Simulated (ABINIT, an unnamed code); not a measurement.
# ScHO2 (P6_3/mmc): Bethe-Salpeter spectra with ABINIT, part 2 of 3

Aim: follow the lowest exciton of ScHO2 (P6_3/mmc) as the mesh is refined.

ABINIT 10.8.3 and the unnamed code; PBEsol and many-body steps on it, plane waves. Known limits of the many-body steps: not at the basis limit; coarse k mesh; bindings not settled in the k mesh.

So far. Step 4 (Self-energy, 3×3×1 mesh, 64 bands, screening to 98 eV): The gap on the mesh goes from 4.03 eV to 6.71 eV, a correction of +2.68 eV. Step 5 (Excitons): The lowest state lies at 5.583 eV, 1.182 eV under the direct gap.

## 6. Triplet (no exchange term)

Level of this step: Bethe-Salpeter equation on PBEsol with a scissors shift, plane waves, norm-conserving pseudopotentials (ABINIT).

The input, run.abi:

```
acell 3*1.0 Angstrom
rprim 
  3.233532062406 -0.000000000001 0.000000000000
  -1.616766031202 2.800320909996 0.000000000000
  0.000000000000 0.000000000000 9.062126000000
ntypat 3
znucl 21 1 8
natom 8
typat 1 1 2 2 3 3 3 3
xred 
  0.000000000000 0.000000000000 0.500000000000
  0.000000000000 0.000000000000 0.000000000000
  0.666666666667 0.333333333333 0.750000000000
  0.333333333333 0.666666666667 0.250000000000
  0.666666666667 0.333333333333 0.615588000000
  0.666666666667 0.333333333333 0.884412000000
  0.333333333333 0.666666666667 0.115588000000
  0.333333333333 0.666666666667 0.384412000000
pp_dirpath "pseudos"
pseudos "Sc.upf, H.upf, O.upf"
ecut 36
ngkpt 3 3 1
nshiftk 1
shiftk 0 0 0
kptopt 1
chksymbreak 0
istwfk *1
occopt 1
irdwfk 1
optdriver 99
bs_calctype 1
mbpt_sciss 2.683 eV
bs_loband 15
nband 31
bs_exchange_term 0
bs_coulomb_term 11
bs_coupling 0
bs_algorithm 1
bs_freq_mesh 0 11 0.1 eV
zcut 0.15 eV
ecuteps 3.6
ecutwfn 18
inclvkb 2
irdscr 1
indata_prefix "in"
outdata_prefix "out"
tmpdata_prefix "tmp"
```

Launch:

```console
$ OMP_NUM_THREADS=1 mpirun -n 4 abinit run.abi > log
```

Numbers of over 12 decimals in the logs are rounded to 6 here.

Output:

```text
.Version 10.8.3 of ABINIT. v10.8.2 released Aug 2026.

 Symmetries : space group P6_3/m m c (#194); Bravais hP (primitive hexag.)
[... echo of the input left out ...]
== DATASET  1 ==================================================================
-   mpi_nproc: 4, omp_nthreads: 1 (-1 if OMP is not activated)

--- !DatasetInfo
iteration_state: {dtset: 1, }
dimensions: {natom: 8, nkpt: 3, mband: 31, nsppol: 1, nspinor: 1, nspden: 1, mpw: 2018, }
cutoff_energies: {ecut:  18.0, pawecutdg:  -1.0, }
electrons: {nelect:   4.80000000E+01, charge:   0.00000000E+00, occopt:   1.00000000E+00, tsmear:   1.00000000E-02, }

 Exciton: Calculation of dielectric properties by solving the Bethe-Salpeter equation
 in frequency domain and reciprocal space on a transitions basis set.
 Based on a program developed by L. Reining, V. Olevano, F. Sottile,
 S. Albrecht, and G. Onida. Incorporated in ABINIT by M. Giantomassi.

.Using double precision arithmetic ; gwpc =  8

[... cell and pseudopotentials left out ...]
--------------------------------------------------------------------------------

 ==== K-mesh for the wavefunctions ====
 Number of points in the irreducible wedge :     3
[... list of points left out ...]
 Together with 24 symmetry operations and time-reversal symmetry
 yields     9 points in the full Brillouin Zone.

 ==== Q-mesh for the screening function ====
 Number of points in the irreducible wedge :     3
[... list of points left out ...]
 Together with 24 symmetry operations and time-reversal symmetry
 yields     9 points in the full Brillouin Zone.

 vcoul_init : cutoff-mode = AUXILIARY_FUNCTION
 q-points for optical limit:   1
     1)      0.000010    0.000020    0.000030
 setmesh: FFT mesh size selected  =    15x   15x   48
[...]
average of density, n =  0.086598
 r_s =    1.4022
 omega_plasma =   28.3864 [eV]

. Writing resonant excitonic Hamiltonian on file out_BSR; file size=   0.00 [Gb].
 Direct diagonalization of the resonant excitonic Hamiltonian, Matrix size= 630
. Using LAPACK sequential version.
 Excitonic eigenvalues in eV up to n=   32
   5.50344   5.58002   5.58036   5.66060   5.66169   5.66725   5.85966   5.86086
   5.93570   6.11889   6.12052   6.13958   6.20143   6.20244   6.20778   6.22591
   6.22609   6.22708   6.22770   6.23851   6.27376   6.33175   6.33307   6.40268
   6.40541   6.40567   6.40890   6.40940   6.43555   6.44684   6.44732   6.48250

 First excitonic eigenvalue=    5.50 [eV]
 Last  excitonic eigenvalue=   11.59 [eV]

 GW  direct gap       6.76  0.00 [eV]
 EXC direct gap       5.50  0.00 [eV]
 EXC binding energy   1.26  0.00 [eV]

 Excitonic eigenvalues up to the GW energy gap [eV]
  1 (  5.50  0.00)
  2 (  5.58  0.00)
  3 (  5.58  0.00)
[...]
48 (  6.73  0.00)
 49 (  6.75  0.00)

 Macroscopic dielectric function:
 omega [eV] <KS_RPA_nlf>  <GW_RPA_nlf>  <BSE>
   0.0000   2.8652   0.0000   2.2788   0.0000   2.5851   0.0000
   0.1000   2.8658   0.0018   2.2790   0.0005   2.5855   0.0010
   0.2000   2.8676   0.0036   2.2795   0.0011   2.5865   0.0021
[...]
0.8000   2.9039   0.0149   2.2902   0.0043   2.6076   0.0086
   0.9000   2.9144   0.0170   2.2932   0.0049   2.6137   0.0097

 Writing KS-RPA macroscopic dielectric function without local fields to file: out_RPA_NLF_MDF
 Writing GW-RPA macroscopic dielectric function without local fields to file: out_GW_NLF_MDF
 Writing EXC Macroscopic dielectric function to file: out_EXC_MDF

== END DATASET(S) ==============================================================
================================================================================

 -outvars: echo values of variables after computation  --------
           etotal      0.0000000000E+00
            nband          31
             nkpt           3
          spgroup         194
 [... the other variables as echoed above ...]

 Calculation completed.
```

The job ended (4 MPI ranks of Intel Xeon 6975P-C (Granite Rapids), shared host).

The lowest triplet lies at 5.503 eV; without spin-orbit coupling triplets are dark, so no spectrum is read.

## 7. Beyond Tamm-Dancoff

run.abi: that of step 6 with these lines changed.

```diff
@@ -34,5 +34,5 @@
 nband 31
-bs_exchange_term 0
+bs_exchange_term 1
 bs_coulomb_term 11
-bs_coupling 0
+bs_coupling 1
 bs_algorithm 1
```

Output:

```text
.Version 10.8.3 of ABINIT. v10.8.2 released Aug 2026.

 Symmetries : space group P6_3/m m c (#194); Bravais hP (primitive hexag.)
[... echo of the input left out ...]
== DATASET  1 ==================================================================
-   mpi_nproc: 4, omp_nthreads: 1 (-1 if OMP is not activated)

--- !DatasetInfo
iteration_state: {dtset: 1, }
dimensions: {natom: 8, nkpt: 3, mband: 31, nsppol: 1, nspinor: 1, nspden: 1, mpw: 2018, }
cutoff_energies: {ecut:  18.0, pawecutdg:  -1.0, }
electrons: {nelect:   4.80000000E+01, charge:   0.00000000E+00, occopt:   1.00000000E+00, tsmear:   1.00000000E-02, }

 Exciton: Calculation of dielectric properties by solving the Bethe-Salpeter equation
 in frequency domain and reciprocal space on a transitions basis set.
 Based on a program developed by L. Reining, V. Olevano, F. Sottile,
 S. Albrecht, and G. Onida. Incorporated in ABINIT by M. Giantomassi.

.Using double precision arithmetic ; gwpc =  8

[... cell and pseudopotentials left out ...]
--------------------------------------------------------------------------------

 ==== K-mesh for the wavefunctions ====
 Number of points in the irreducible wedge :     3
[... list of points left out ...]
 Together with 24 symmetry operations and time-reversal symmetry
 yields     9 points in the full Brillouin Zone.

 ==== Q-mesh for the screening function ====
 Number of points in the irreducible wedge :     3
[... list of points left out ...]
 Together with 24 symmetry operations and time-reversal symmetry
 yields     9 points in the full Brillouin Zone.

 vcoul_init : cutoff-mode = AUXILIARY_FUNCTION
 q-points for optical limit:   1
     1)      0.000010    0.000020    0.000030
 setmesh: FFT mesh size selected  =    15x   15x   48
[...]
q = (  0.000000  0.000000  2.725518) [r.l.u.]
 q = (  0.972515 -0.486257  0.000000) [r.l.u.]
 q = ( -0.000000  0.842222  0.000000) [r.l.u.]
 q = (  0.000000  0.000000  2.725518) [r.l.u.]
 Number of electrons calculated from density =   47.9537; Expected =   48.0000
 average of density, n =  0.086598
 r_s =    1.4022
 omega_plasma =   28.3864 [eV]

. Writing resonant excitonic Hamiltonian on file out_BSR; file size=   0.00 [Gb].
. Writing coupling excitonic Hamiltonian on file out_BSC; file size=   0.00 [Gb].
. Direct diagonalization of the full excitonic Hamiltonian, Matrix size= 1260
. Using LAPACK sequential version to solve FHv = ev with H positive definite.
 First excitonic eigenvalue:    5.59 [eV].
 Last  excitonic eigenvalue:   12.02 [eV].

 GW  direct gap       6.76  0.00 [eV]
 EXC direct gap       5.59  0.00 [eV]
 EXC binding energy   1.17  0.00 [eV]

 Excitonic eigenvalues up to the GW energy gap [eV]
631 (  5.59  0.00)
632 (  5.59  0.00)
633 (  5.62  0.00)
[...]
677 (  6.74  0.00)
678 (  6.75  0.00)

 Macroscopic dielectric function:
 omega [eV] <KS_RPA_nlf>  <GW_RPA_nlf>  <BSE>
   0.0000   2.8652   0.0000   2.2788   0.0000   2.5158   0.0000
   0.1000   2.8658   0.0018   2.2790   0.0005   2.5161   0.0009
   0.2000   2.8676   0.0036   2.2795   0.0011   2.5170   0.0019
[...]
0.8000   2.9039   0.0149   2.2902   0.0043   2.5362   0.0078
   0.9000   2.9144   0.0170   2.2932   0.0049   2.5417   0.0088

 Writing KS-RPA macroscopic dielectric function without local fields to file: out_RPA_NLF_MDF
 Writing GW-RPA macroscopic dielectric function without local fields to file: out_GW_NLF_MDF
 Writing EXC Macroscopic dielectric function to file: out_EXC_MDF

== END DATASET(S) ==============================================================
================================================================================

 -outvars: echo values of variables after computation  --------
           etotal      0.0000000000E+00
            nband          31
             nkpt           3
          spgroup         194
 [... the other variables as echoed above ...]

 Calculation completed.
```

This step gave:

| Quantity | Value |
| --- | --- |
| direct gap of the transition levels | 6.765 eV |
| transitions in the window | 630 |
| lowest state | 5.59 eV |
| binding of the lowest state below the direct gap | 1.175 eV |
| Coulomb term of one mesh cell | 1.100 eV |

The binding is 1.1 times the screened Coulomb term of one mesh cell (1.10 eV), so it is not shown settled.

The lowest state lies at 5.590 eV, 1.175 eV under the direct gap.

The ε₂ has structure finer than the step of the table below, so its rows give means over 0.5 eV, whole bins alone (the curve runs from 0 to 10.9 eV). Peaks (eV: height): BSE 5.60: 4.35, 6.20: 11.2, 7.80: 6.01, 9.20: 4.20; no electron-hole interaction 6.80: 3.24, 7.80: 7.95, 8.90: 4.92, 10.40: 6.29; Kohn-Sham, no shift 4.10: 3.34, 5.10: 8.04, 6.20: 4.93, 7.70: 6.24, 8.60: 3.49.

Mean over the three Cartesian directions of q; broadening 0.15 eV; transition window only. Limits: finite bands, cutoff and mesh; coarse k mesh; exciton not shown settled in the k mesh. ε₂ against photon energy; means over each step:

| photon energy (eV) | BSE | no electron-hole interaction | Kohn-Sham, no shift |
| --- | --- | --- | --- |
| 0.5 | 0.00479 | 0.00267 | 0.00909 |
| 1.0 | 0.00993 | 0.00546 | 0.0193 |
| 1.5 | 0.0158 | 0.00851 | 0.0321 |
| 2.0 | 0.0231 | 0.0120 | 0.0504 |
| 2.5 | 0.0327 | 0.0162 | 0.0805 |
| 3.0 | 0.0463 | 0.0214 | 0.143 |
| 3.5 | 0.0676 | 0.0282 | 0.375 |
| 4.0 | 0.105 | 0.0377 | 2.06 |
| 4.5 | 0.186 | 0.0519 | 1.53 |
| 5.0 | 0.469 | 0.0751 | 5.76 |
| 5.5 | 2.66 | 0.120 | 4.32 |
| 6.0 | 5.58 | 0.247 | 3.25 |
| 6.5 | 4.73 | 1.32 | 3.62 |
| 7.0 | 1.78 | 1.81 | 1.60 |
| 7.5 | 3.18 | 3.78 | 3.75 |
| 8.0 | 3.69 | 6.05 | 3.24 |
| 8.5 | 1.81 | 2.60 | 2.53 |
| 9.0 | 3.17 | 4.11 | 1.07 |
| 9.5 | 2.47 | 2.19 | 0.644 |
| 10.0 | 1.96 | 2.28 | 0.258 |
| 10.5 | 0.697 | 4.56 | 0.0980 |

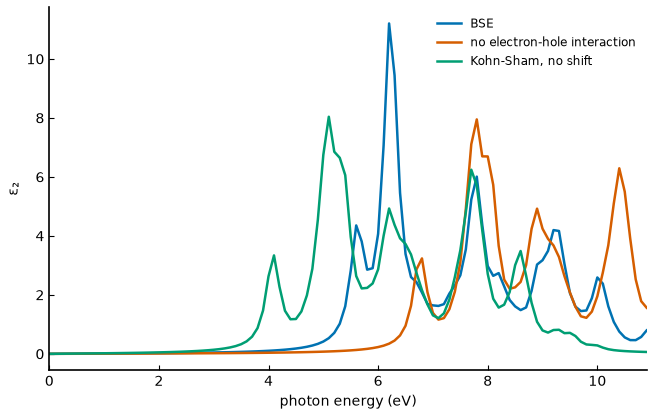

ε₂, plotted against photon energy.

## 8. Dielectric constant by perturbation theory

This step: unnamed code; DFT, PBEsol, linear response to an electric field, plane waves, PAW.

The response to a uniform field gives ε∞, a yardstick for the screening that GW builds on its mesh.

The input, input.yaml:

```yaml
crystal:
  lattice:
    - [3.2335320624, 0.0, 0.0]
    - [-1.6167660312, 2.80032091, 0.0]
    - [0.0, 0.0, 9.062126]
  atoms:
    - { symbol: Sc, position: [0.0, 0.0, 0.5] }
    - { symbol: Sc, position: [0.0, 0.0, 0.0] }
    - { symbol: H, position: [0.6666666667, 0.3333333333, 0.75] }
    - { symbol: H, position: [0.3333333333, 0.6666666667, 0.25] }
    - { symbol: O, position: [0.6666666667, 0.3333333333, 0.615588] }
    - { symbol: O, position: [0.6666666667, 0.3333333333, 0.884412] }
    - { symbol: O, position: [0.3333333333, 0.6666666667, 0.115588] }
    - { symbol: O, position: [0.3333333333, 0.6666666667, 0.384412] }
kpoints:
  mp_grid: { grid: [6, 6, 4] }
hamiltonian:
  xc: pbesol
scf:
  occupations: { method: fixed }
dielectric: {}
```

Launch:

```console
$ dft run input.yaml --threads 4 --pin off --max-ram 7372MiB --backend cpu --events-out ev --progress --plain --runs-dir out
```

Output:

```text
Engine: dft, x86_64-unknown-linux-gnu
Pseudopotentials: kind: paw
Pseudopotential: Sc, paw, valence charge 11, recommended cutoff 420 eV (normal), Sc.paw
Pseudopotential: H, paw, valence charge 1, recommended cutoff 420 eV (normal), H.paw
Pseudopotential: O, paw, valence charge 6, recommended cutoff 420 eV (normal), O.paw
Functional definition: PBEsol
  exchange = pbesol_x
  correlation = pbesol_c
[...]
site 4:
[...]
site 5:
[...]
site 6:
[...]
0.00000   -0.00000   -2.93840
    site 7:
        -2.20418   -0.00000   -0.00000
        -0.00000   -2.20418    0.00000
         0.00000    0.00000   -2.93840
  Z* charge neutrality: 7.418e-3 e pre-enforcement
  solved inside a basis spanned on kpoints, on 6×6×4 k-points, its susceptibility summed on 10×10×4: ε∞ is read to err by 1.1e-2, Z* by 2.0e-2 e (field_mesh: kpoints solves on kpoints); Z* is corrected for what the basis lacks
[key lines of the parts left out:]
SCF converged after 9 iterations
Free energy (F): -6508.304667 eV
Fermi energy:    5.787138 eV
```

Run time: 23 s. Hardware: 4 threads; peak memory 0.88 GiB.

The field response gives a mean ε∞ of 4.05, which the model screening below takes as its input.

## 9. Model screening

This step: ABINIT 10.8.3; Bethe-Salpeter equation on PBEsol with a scissors shift, plane waves, norm-conserving pseudopotentials.

run.abi: that of step 7 with these lines changed.

```diff
@@ -32,9 +32,9 @@
 mbpt_sciss 2.683 eV
-bs_loband 15
-nband 31
+bs_loband 14
+nband 36
 bs_exchange_term 1
-bs_coulomb_term 11
-bs_coupling 1
-bs_algorithm 1
-bs_freq_mesh 0 11 0.1 eV
+bs_coulomb_term 21
+bs_coupling 0
+bs_algorithm 2
+bs_freq_mesh 0 13 0.1 eV
 zcut 0.15 eV
@@ -43,3 +43,6 @@
 inclvkb 2
-irdscr 1
+mdf_epsinf 4.05
+irdden 1
+bs_haydock_niter 300
+bs_haydock_tol -0.02 0
 indata_prefix "in"
```

Launch:

```console
$ OMP_NUM_THREADS=1 mpirun -n 4 abinit run.abi > log
```

Output:

```text
.Version 10.8.3 of ABINIT. v10.8.2 released Aug 2026.

 Symmetries : space group P6_3/m m c (#194); Bravais hP (primitive hexag.)
[... echo of the input left out ...]
== DATASET  1 ==================================================================
-   mpi_nproc: 4, omp_nthreads: 1 (-1 if OMP is not activated)

--- !DatasetInfo
iteration_state: {dtset: 1, }
dimensions: {natom: 8, nkpt: 3, mband: 36, nsppol: 1, nspinor: 1, nspden: 1, mpw: 2018, }
cutoff_energies: {ecut:  18.0, pawecutdg:  -1.0, }
[...]
0.1000   3.6881   0.0021   2.9111   0.0007   3.2621   0.0012
   0.2000   3.6901   0.0042   2.9117   0.0013   3.2633   0.0023
[...]
0.8000   3.7328   0.0175   2.9252   0.0055   3.2867   0.0095
   0.9000   3.7453   0.0199   2.9291   0.0062   3.2934   0.0107

== END DATASET(S) ==============================================================
================================================================================

 -outvars: echo values of variables after computation  --------
           etotal      0.0000000000E+00
            nband          36
             nkpt           3
          spgroup         194
 [... the other variables as echoed above ...]

 Calculation completed.
```

Numbers from this step:

| Property | Result |
| --- | --- |
| direct gap of the transition levels | 6.765 eV |
| transitions in the window | 1188 |
| Coulomb term of one mesh cell | 1.117 eV |

The ε₂ has structure finer than the step of the table below, so its rows give means over 0.5 eV, whole bins alone (the curve runs from 0 to 13 eV). Peaks (eV: height): BSE 5.60: 3.91, 6.40: 10.6, 7.80: 6.00, 8.90: 13.1; no electron-hole interaction 6.80: 3.26, 7.80: 7.99, 8.90: 5.02, 10.40: 9.34, 12.30: 4.44; Kohn-Sham, no shift 4.10: 3.36, 5.10: 8.08, 6.20: 5.03, 7.70: 9.39, 9.60: 4.42.

Mean over the three Cartesian directions of q; broadening 0.15 eV; transition window only. Limits: finite bands, cutoff and mesh; coarse k mesh; exciton not shown settled in the k mesh. Table of ε₂ by photon energy; means over each step:

| photon energy (eV) | BSE | no electron-hole interaction | Kohn-Sham, no shift |
| --- | --- | --- | --- |
| 0.5 | 0.00585 | 0.00339 | 0.0107 |
| 1.0 | 0.0121 | 0.00689 | 0.0226 |
| 1.5 | 0.0191 | 0.0107 | 0.0372 |
| 2.0 | 0.0276 | 0.0150 | 0.0575 |
| 2.5 | 0.0383 | 0.0201 | 0.0901 |
| 3.0 | 0.0531 | 0.0263 | 0.156 |
| 3.5 | 0.0752 | 0.0343 | 0.391 |
| 4.0 | 0.112 | 0.0452 | 2.08 |
| 4.5 | 0.189 | 0.0609 | 1.56 |
| 5.0 | 0.438 | 0.0861 | 5.80 |
| 5.5 | 2.38 | 0.134 | 4.37 |
| 6.0 | 3.54 | 0.264 | 3.34 |
| 6.5 | 6.71 | 1.34 | 3.77 |
| 7.0 | 2.22 | 1.84 | 1.94 |
| 7.5 | 3.67 | 3.81 | 5.69 |
| 8.0 | 4.72 | 6.10 | 7.14 |
| 8.5 | 4.28 | 2.67 | 6.81 |
| 9.0 | 9.92 | 4.23 | 3.85 |
| 9.5 | 4.10 | 2.42 | 3.48 |
| 10.0 | 3.12 | 3.33 | 2.24 |
| 10.5 | 2.32 | 7.80 | 1.62 |
| 11.0 | 2.70 | 6.69 | 0.952 |
| 11.5 | 1.72 | 5.35 | 0.339 |
| 12.0 | 1.43 | 2.99 | 0.408 |
| 12.5 | 0.802 | 3.19 | 0.561 |

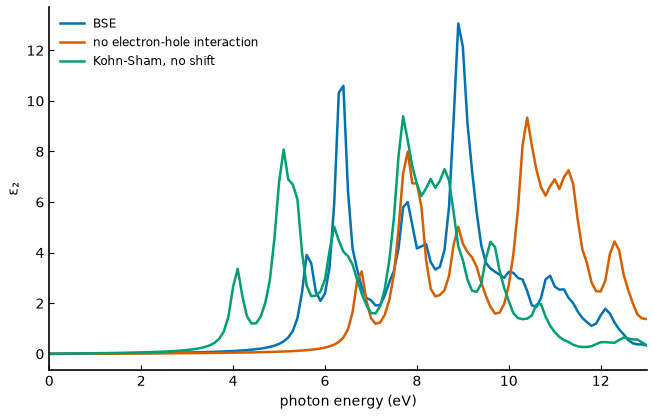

ε₂, plotted against photon energy.

## 10. Empty states on the mesh, 3×3×2 mesh, 44 bands

This step: DFT, PBEsol, plane waves, norm-conserving pseudopotentials.

run.abi: that of step 9 with these lines changed.

```diff
@@ -21,28 +21,15 @@
 ecut 36
-ngkpt 3 3 1
+ngkpt 3 3 2
 nshiftk 1
-shiftk 0 0 0
-kptopt 1
+shiftk 0.11 0.21 0.31
+kptopt 3
 chksymbreak 0
+iscf -2
+irdden 1
 istwfk *1
-occopt 1
-irdwfk 1
-optdriver 99
-bs_calctype 1
-mbpt_sciss 2.683 eV
-bs_loband 14
-nband 36
-bs_exchange_term 1
-bs_coulomb_term 21
-bs_coupling 0
-bs_algorithm 2
-bs_freq_mesh 0 13 0.1 eV
-zcut 0.15 eV
-ecuteps 3.6
-ecutwfn 18
-inclvkb 2
-mdf_epsinf 4.05
-irdden 1
-bs_haydock_niter 300
-bs_haydock_tol -0.02 0
+nband 44
+nbdbuf 4
+tolwfr 1e-09
+nstep 60
+prtvol 0
 indata_prefix "in"
```

Output:

```text
.Version 10.8.3 of ABINIT. v10.8.2 released Aug 2026.

 Symmetries : space group P6_3/m m c (#194); Bravais hP (primitive hexag.)
[... echo of the input left out ...]
== DATASET  1 ==================================================================
-   mpi_nproc: 4, omp_nthreads: 1 (-1 if OMP is not activated)

--- !DatasetInfo
iteration_state: {dtset: 1, }
dimensions: {natom: 8, nkpt: 18, mband: 44, nsppol: 1, nspinor: 1, nspden: 1, mpw: 5726, }
cutoff_energies: {ecut:  36.0, pawecutdg:  -1.0, }
[...]
0.28658    0.29058    0.29422    0.29728    0.29867    0.32122    0.35059    0.36374
   0.39502    0.39977    0.40330    0.41621    0.47003    0.52206    0.58537    0.65792
   0.71902    0.73168    0.76422    0.76937
 prteigrs : prtvol=0 or 1, do not print more k-points.

== END DATASET(S) ==============================================================
================================================================================

 -outvars: echo values of variables after computation  --------
            nband          44
             nkpt          18
          spgroup         194
 [... the other variables as echoed above ...]

 Calculation completed.
```

Numbers from this step:

- gap: 3.914 eV
- k of the valence top: 0.0367, -0.2633, 0.155
- k of the conduction bottom: 0.0367, 0.4033, 0.155
- least direct gap: 4.260 eV
- k points computed: 18
- lowest point of the top converged band, above the valence top: 13.10 eV

On this mesh the gap is 3.914 eV.

(Continued in part 3 of 3.)

[Paths, hosts, dates, memory and timing lines, banners, echoed tables and standing remarks are left out of the program output.]

[Logs are printed without paths, hosts, clocks, repeated set-up lines and the standing remarks that a program may print on its own settings, such as how far it seeks lower states.]

[Runs of the session that timed out or met a known fault of the program may be left out.]

[Hosts, paths, dates, database ids (printed as entryN), source tags and the programs' standing remarks are cut or masked in the printed files.]

[G0W0 gaps are taken among the corrected bands and points alone; a level outside them can change the order at an edge.]

[Where the unnamed code stands beside ABINIT at settings called matched, ABINIT's density can come from a denser mesh and the files from another edition; pairs whose starting gaps differed by over 0.03 eV were left out, so agreement reads better than it is.]
